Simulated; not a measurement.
## Where Li_Si puts its levels in the gap of SiO2 (P3_121)

Aim: at which Fermi levels does Li_Si in SiO2 (P3_121) change its charge? The model is a cell of 72 host atoms with 1 Si taken out and 1 Li put in.

Method: place-levels on r2SCAN runs: charge-transition levels and formation energies with image-charge correction and potential alignment at the atomic sites; PAW set soft_1.

## 1. The structure

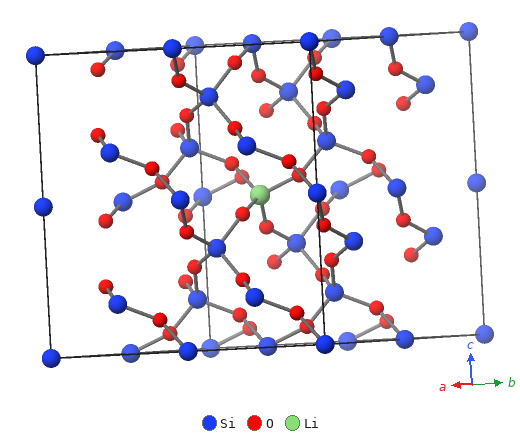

Start, viewed slightly off an axis; silicon blue, oxygen red, lithium green. Bonds to atoms that aren't drawn are left out. Some periodic images of atoms are drawn too.

The cell holds 72 atoms: 23 Si, 48 O and 1 Li. Its edges and angles: a = 9.842 Å, b = 9.842 Å, c = 10.833 Å, α = 90.0°, β = 90.0°, γ = 120.0°. It derives from SiO2 (space group P3_121). Nearest the centre at fractional (0.266, 0.266, 0.500): Li10 at 0.00 Å, O9 at 1.61 Å, O14 at 1.61 Å, O16 at 1.62 Å, O4 at 1.62 Å, Si30 at 3.06 Å, Si38 at 3.06 Å, Si12 at 3.06 Å.

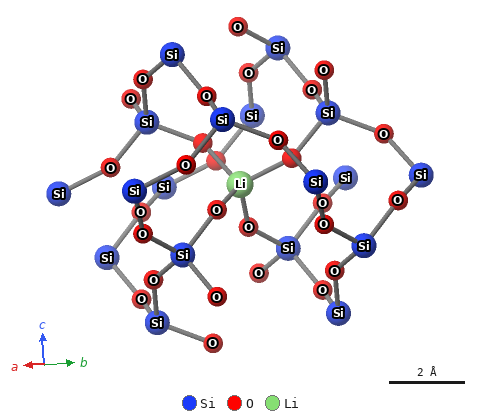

The atoms within 5 Å of the centre.

Screening for the image-charge correction: ε∞ = (2.49, 2.49, 2.52), ε0 = (4.64, 4.64, 4.86), computed on the host (DFPT, PBEsol, on the r2SCAN cell), and a cell off the functional's own equilibrium shifts the ionic part.

The cell's shortest repeat is 9.8 Å.

## 2. Charge states

A transition level is the Fermi level at which two charge states cost the same, so each charge needs its own total energy, at its own relaxed structure.

Random displacements of about 0.05 Å break the site symmetry at the start, so that the relaxation can reach a distorted minimum if there is one. Forces are taken at one point at (¼, ¼, ¼). The cell holds 2 electrons more than the neutral one, with a uniform background that keeps it neutral on the whole. The electron count is odd, so at least one spin is unpaired; this run locks the moment at 1 μB.

The sampling was tested on the host first: at the k-points planned (1x1x1 shifted 0.25 0.25 0.25) its energy lies 0.000 eV an atom from the dense-mesh value, under the bound of 0.02 eV set for this test; that bounds the host's error, not the defect's.

One of the inputs; charge, spin and start change from state to state.

The input, qm2_M1.relax/input.yaml:

```yaml
crystal:
  lattice:
    - [9.84220413, 0.0, 0.0]
    - [-4.92110207, 8.52359881, 0.0]
    - [0.0, 0.0, 10.83306953]
  atoms:
    - { symbol: Si, position: [0.26551436, 0.26551436, 0.0] }
    - { symbol: Si, position: [0.0, 0.23448564, 0.33333333] }
[... 1 atom line left out ...]
    - { symbol: O, position: [0.13451903, 0.2066065, 0.39229212] }
[... 1 atom line left out ...]
    - { symbol: O, position: [0.07208747, 0.36548097, 0.22562545] }
[... 1 atom line left out ...]
    - { symbol: O, position: [0.36548097, 0.07208747, 0.27437455] }
    - { symbol: O, position: [0.42791253, 0.2933935, 0.44104122] }
    - { symbol: Li, position: [0.26551436, 0.26551436, 0.5] }
[... 1 atom line left out ...]
    - { symbol: Si, position: [0.23448564, 0.0, 0.66666667] }
[... 1 atom line left out ...]
    - { symbol: O, position: [0.2933935, 0.42791253, 0.55895878] }
    - { symbol: O, position: [0.07208747, 0.36548097, 0.72562545] }
    - { symbol: O, position: [0.2066065, 0.13451903, 0.60770788] }
    - { symbol: O, position: [0.36548097, 0.07208747, 0.77437455] }
[... 8 atom lines left out ...]
    - { symbol: O, position: [0.36548097, 0.57208747, 0.27437455] }
[... 3 atom lines left out ...]
    - { symbol: Si, position: [0.23448564, 0.5, 0.66666667] }
[... 1 atom line left out ...]
    - { symbol: O, position: [0.2933935, 0.92791253, 0.55895878] }
[... 1 atom line left out ...]
    - { symbol: O, position: [0.2066065, 0.63451903, 0.60770788] }
    - { symbol: O, position: [0.36548097, 0.57208747, 0.77437455] }
[... 2 atom lines left out ...]
    - { symbol: Si, position: [0.5, 0.23448564, 0.33333333] }
[... 3 atom lines left out ...]
    - { symbol: O, position: [0.57208747, 0.36548097, 0.22562545] }
[... 2 atom lines left out ...]
    - { symbol: O, position: [0.92791253, 0.2933935, 0.44104122] }
[... 5 atom lines left out ...]
    - { symbol: O, position: [0.57208747, 0.36548097, 0.72562545] }
[... 20 atom lines left out ...]
    - { symbol: O, position: [0.92791253, 0.7933935, 0.94104122] }
  host:
    repeats: [2, 2, 2]
    atoms:
      - { symbol: Si, position: [0.53102872, 0.53102872, 0.0] }
      - { symbol: Si, position: [0.0, 0.46897128, 0.66666667] }
      # ... 7 more atoms of the perfect host
total_charge: -2
basis:
  ecutwfc: 500
  xc_grid: 2
hamiltonian:
  xc: r2scan
  pseudopotentials: { kind: paw, paw: { folder: soft_1 } }
kpoints:
  mp_grid: { grid: [1, 1, 1], shift: [0.25, 0.25, 0.25] }
magnetization:
  spin_polarized: true
  initial_magnetization: 1
  spin_locking: { lock_magnetization: hard }
scf:
  occupations: { method: fixed }
  max_iter: 100
output:
  forces: true
  charged_corrections:
    epsilon: [2.49, 2.49, 2.52]
    static_epsilon: [4.64, 4.64, 4.86]
    defect_position: [0.265514, 0.265514, 0.5]
relax:
  f_tol: 0.02
  max_steps: 80
  random_displacement: { amplitude: 0.05, seed: 3976 }
checkpoint:
  write: "../qm2_M1.relax.run"
  compress: false
  write_wavefunctions: true
  write_every: 100000
```

The run is started by

```bash
$ dft run input.yaml --threads 4 --pin off --max-ram 15073MiB --backend cpu --events-out ev --progress --plain --runs-dir out
```

Defect states can disperse in a cell of this size, so the energy is taken again at a 2×2×2 shifted mesh, on the relaxed structure.

The run of this state that the levels use, under r2SCAN:

The input, qm2_M1.point/input.yaml:

```yaml
crystal:
  checkpoint: "../qm2_M1.relax.run"
  host: checkpoint
total_charge: -2
basis:
  ecutwfc: 500
  xc_grid: 2
hamiltonian:
  xc: r2scan
  pseudopotentials: { kind: paw, paw: { folder: soft_1 } }
kpoints:
  mp_grid: { grid: [2, 2, 2], shift: [0.5, 0.5, 0.5] }
magnetization:
  spin_polarized: true
  initial_magnetization: 1
  spin_locking: { lock_magnetization: hard }
scf:
  occupations: { method: fermi_dirac, width: 0.01 }
  max_iter: 100
output:
  forces: true
  eigenvalues: true
  charged_corrections:
    epsilon: [2.49, 2.49, 2.52]
    static_epsilon: [4.64, 4.64, 4.86]
    defect_position: [0.265514, 0.265514, 0.5]
  eigenstates: { localisation: true }
  populations: true
  efg: {}
checkpoint:
  read: "../qm2_M1.relax.run"
  write: "../qm2_M1.point.run"
  compress: false
  write_wavefunctions: false
  write_every: 100000
```

Relaxations under r2SCAN at one point at (¼, ¼, ¼); times on 4 threads of Arm Neoverse V1, shared host:

```
charge  moment (μB)  occupations    outcome  steps  largest displacement against the far atoms (Å)     time
    −2            1        fixed  converged      8                                            0.43  8.7 min
    −1            0        fixed  converged      8                                            0.38    5 min
    −1            2        fixed  converged      9                                            0.37  8.7 min
     0            1        fixed  converged     11                                            0.43   11 min
     0            3        fixed  converged     17                                            0.41   16 min
    +1            0        fixed  converged     11                                            0.35  7.1 min
    +1            2        fixed  converged      9                                            0.39   12 min
```

Single points under r2SCAN at a 2×2×2 shifted mesh; times on 4 threads of Arm Neoverse V1, shared host:

| charge | moment (μB) | occupations | outcome | time |
| --- | --- | --- | --- | --- |
| −2 | 1 | fermi-dirac | converged | 5.1 min |
| −1 | 0 | fermi-dirac | converged | 2.7 min |
| −1 | 2 | fermi-dirac | converged | 6 min |
| 0 | 1 | fermi-dirac | converged | 4.8 min |
| 0 | 3 | fermi-dirac | converged | 5.2 min |
| +1 | 0 | fermi-dirac | converged | 2.8 min |
| +1 | 2 | fermi-dirac | converged | 4.8 min |

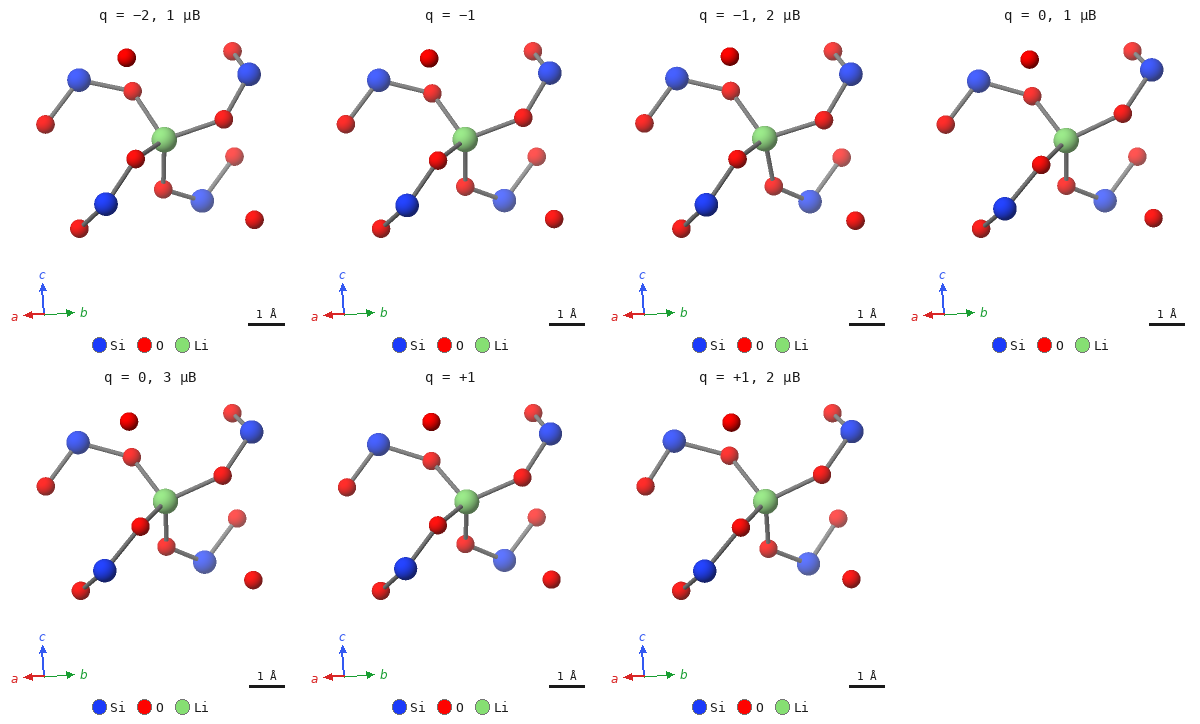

The structures near the centre after relaxation with r2SCAN, by charge. Bonds to atoms that aren't drawn are left out.

Distances (Å) from Li10 to the nearest atoms after relaxation with r2SCAN:

```
charge  moment (μB)      1.      2.      3.      4.       5.       6.
    −2            1  O 1.84  O 1.84  O 1.86  O 1.86  Si 3.05  Si 3.05
    −1            0  O 1.82  O 1.82  O 1.83  O 1.83  Si 3.08  Si 3.09
    −1            2  O 1.79  O 1.79  O 1.80  O 1.80  Si 3.08  Si 3.09
     0            1  O 1.81  O 1.81  O 1.86  O 1.87  Si 3.12  Si 3.13
     0            3  O 1.81  O 1.81  O 1.86  O 1.86  Si 3.12  Si 3.13
    +1            0  O 1.78  O 1.79  O 1.83  O 1.84  Si 3.15  Si 3.15
    +1            2  O 1.85  O 1.86  O 1.89  O 1.89  Si 3.21  Si 3.22
```

## 3. Placing the levels, r2SCAN

A charged cell interacts with its images and the background, and its potential has another zero than the host's. place-levels removes the first by a point-charge model, screened by the static dielectric constant since the ions have relaxed around the charge, and the second by comparing potentials at atoms far from the defect.

The host is a run of the defect-free crystal in the same cutoffs, grids and k-points, so that basis and sampling errors cancel in part in the differences. The host is run in a cell of 9 atoms on a matching mesh. Its band edges are searched through the zone by a band path, so the gap is smaller than, or equal to, that on the mesh. Chemical potentials are energies per atom of Si (diamond) and Li (bcc), run with the same functional and cutoff.

The input, levels.point.yaml:

```yaml
host:
  run: host.point.run
states: [qm2_M1.point.run, qm1.point.run, qm1_M2.point.run, q0_M1.point.run, q0_M3.point.run, qp1.point.run, qp1_M2.point.run]
geometry_from:
  qm2_M1.point.run: qm2_M1.relax.run
  qm1.point.run: qm1.relax.run
  qm1_M2.point.run: qm1_M2.relax.run
  q0_M1.point.run: q0_M1.relax.run
  q0_M3.point.run: q0_M3.relax.run
  qp1.point.run: qp1.relax.run
  qp1_M2.point.run: qp1_M2.relax.run
  host.point.run: host.relax.run
chemical_potentials:
  Si:
    energy: -639.06578
    dataset: <sha256 of the dataset>
  Li:
    energy: -205.132397
    dataset: <sha256 of the dataset>
epsilon: [2.49, 2.49, 2.52]
static_epsilon: [4.64, 4.64, 4.86]
vertical:
  - { from: qm1.point.run, to: qm1.point_neutral.run }
  - { from: qm1_M2.point.run, to: qm1_M2.point_neutral.run }
  - { from: qp1.point.run, to: qp1.point_neutral.run }
  - { from: qp1_M2.point.run, to: qp1_M2.point_neutral.run }
```

The run is started by

```bash
$ dft place-levels levels.point.yaml -- --threads 4 --pin off --max-ram 15073MiB
```

Numbers of over 12 decimals in the logs are rounded to 6 here.

The program printed:

```text
[... repeated set-up lines and file paths are left out, and long positions are rounded to six places ...]
(+1/0) 0.575 eV above the valence edge, 6.026 eV under the conduction edge
(0/-1) 1.815 eV above the valence edge, 4.787 eV under the conduction edge
(-1/-2) 2.705 eV above the valence edge, 3.896 eV under the conduction edge
formation energy of charge +1: +10.565 eV with the Fermi level at the valence edge
formation energy of charge 0: +11.141 eV with the Fermi level at the valence edge
formation energy of charge -1: +12.955 eV with the Fermi level at the valence edge
formation energy of charge -2: +15.661 eV with the Fermi level at the valence edge
vertical -1 to 0: no energy, since no alignment is typed
  the change from vertical[0].from (qm1.point.run) to vertical[0].to (qm1.point_neutral.run): by its potential at epsilon [2.49, 2.49, 2.52] it stands at 0.362 0.359 0.501, with an rms radius of about 2.0 Å (1.0 1.0 1.4 Å across the planes of the cell's [...]
vertical -1 to 0: no energy, since no alignment is typed
  the change from vertical[1].from (qm1_M2.point.run) to vertical[1].to (qm1_M2.point_neutral.run): by its potential at epsilon [2.49, 2.49, 2.52] it stands at 0.316 0.317 0.515, with an rms radius of about 2.3 Å (1.1 1.2 1.6 Å across the planes of the cell's [...]
vertical +1 to 0: no energy, since no alignment is typed
  the change from vertical[2].from (qp1.point.run) to vertical[2].to (qp1.point_neutral.run): by its potential at epsilon [2.49, 2.49, 2.52] it stands at 0.092 0.122 0.105, with an rms radius of about 4.4 Å (2.2 1.7 3.4 Å across the planes of the cell's [...]
vertical +1 to 0: no energy, since no alignment is typed
  the change from vertical[3].from (qp1_M2.point.run) to vertical[3].to (qp1_M2.point_neutral.run): by its potential at epsilon [2.49, 2.49, 2.52] it stands at 0.196 0.210 0.524, with an rms radius of about 2.2 Å (0.7 1.2 1.7 Å across the planes of the cell's [...]
  edges by r2scan, gap 6.602 eV; the host is sampled to repeats of 19.68 Å
  the defect's cells are sampled to repeats of 19.68 Å, like sampling
  charge +1: -42279.9144 eV with its correction of +0.183 eV, at epsilon [4.64, 4.64, 4.86], aligned at sites: -0.2653 eV, mean over 31 atomic sites at or beyond 4.92 Å from the defect at [0.2655, 0.2655, 0.5000], with -0.006235 for the charge's moments and [...]
  charge 0: +0.000 eV for its dipole among its images, +0.025 omitted
  charge -1: -42273.5038 eV with its correction of +0.588 eV, at epsilon [4.64, 4.64, 4.86], aligned at sites: -0.1403 eV, mean over 31 atomic sites at or beyond 4.92 Å from the defect at [0.2655, 0.2655, 0.5000], with +0.005932 for the charge's moments and [...]
  charge -2: -42268.7884 eV with its correction of +1.932 eV, at epsilon [4.64, 4.64, 4.86], aligned at sites: -0.0699 eV, mean over 31 atomic sites at or beyond 4.92 Å from the defect at [0.2655, 0.2655, 0.5000], with +0.009042 for the charge's moments and [...]
  charge +1: states[5] (qp1.point.run) stands 2.133 eV higher, with a moment of 0.00 μB against 2.00
  states[5] (qp1.point.run): levels filled in part (TS 0.013 eV): its energy is of no whole electron's
  charge 0: states[3] (q0_M1.point.run) stands 0.019 eV higher, with a moment of 1.00 μB against 3.00
  charge -1: states[1] (qm1.point.run) stands 0.665 eV higher, with a moment of 0.00 μB against 2.00
  states[1] (qm1.point.run): levels filled in part (TS 0.011 eV): its energy is of no whole electron's
  of states[6] (qp1_M2.point.run): its displacements don't fall off away from the defect: farther atoms stand 0.069 Å off the host's places. [...]
  of states[4] (q0_M3.point.run): its displacements don't fall off away from the defect: farther atoms stand 0.049 Å off the host's places. [...]
  of states[2] (qm1_M2.point.run): its displacements don't fall off away from the defect: farther atoms stand 0.052 Å off the host's places. [...]
  of states[0] (qm2_M1.point.run): how wide its charge is, is not read beside other atoms or cores, and a band state would take no correction. [...]
  of states[5] (qp1.point.run): it parts from the run at its places by a charge that spreads by about 3.4 Å along one vector (1.9 Å or more is wide), by its potential at epsilon [2.49, 2.49, 2.52], taken for that of held ions (one typed too small widens it), [...]
  of states[3] (q0_M1.point.run): its displacements don't fall off away from the defect: farther atoms stand 0.05 Å off the host's places. [...]
  of states[1] (qm1.point.run): its alignment with the host at atomic sites is doubtful: the mean over the far sites moves by -0.0617 eV from their farther parts to their nearer, more than 0.05 eV. [...]
  vertical[0].from (qm1.point.run): levels filled in part (TS 0.011 eV): its energy is of no whole electron's
  of vertical[0].from (qm1.point.run): its displacements don't fall off away from the defect: farther atoms stand 0.05 Å off the host's places. [...]
  of vertical[0].to (qm1.point_neutral.run): its displacements don't fall off away from the defect: farther atoms stand 0.05 Å off the host's places. [...]
  of vertical[1].from (qm1_M2.point.run): its displacements don't fall off away from the defect: farther atoms stand 0.052 Å off the host's places. [...]
  of vertical[1].to (qm1_M2.point_neutral.run): its displacements don't fall off away from the defect: farther atoms stand 0.052 Å off the host's places. [...]
  vertical[2].from (qp1.point.run): levels filled in part (TS 0.013 eV): its energy is of no whole electron's
  of vertical[2].from (qp1.point.run): its displacements don't fall off away from the defect: farther atoms stand 0.042 Å off the host's places. [...]
  of vertical[2].to (qp1.point_neutral.run): its displacements don't fall off away from the defect: farther atoms stand 0.042 Å off the host's places. [...]
  of vertical[3].from (qp1_M2.point.run): its displacements don't fall off away from the defect: farther atoms stand 0.069 Å off the host's places. [...]
  of vertical[3].to (qp1_M2.point_neutral.run): its displacements don't fall off away from the defect: farther atoms stand 0.069 Å off the host's places. [...]
```

The job ended after 0.81 s (4 threads of Arm Neoverse V1, shared host).

[end of part 1 of 2]

[Logs are printed without paths, hosts, clocks, repeated set-up lines and the standing remarks that a program may print on its own settings, such as how far it seeks lower states.]

[Hosts, paths, dates, database ids (printed as entryN), source tags and the programs' standing remarks are cut or masked in the printed files.]

[Where a table of states has a column of steps, it counts the stored structures, which are thinned; the runs took as many ionic steps or more.]

[A defect's name tells the site on which it was built; relaxed atoms can leave that site.]

[For some hosts the program warned that the k-mesh of the response run may be too coarse for force constants and the static dielectric constant; such warnings are not shown here.]
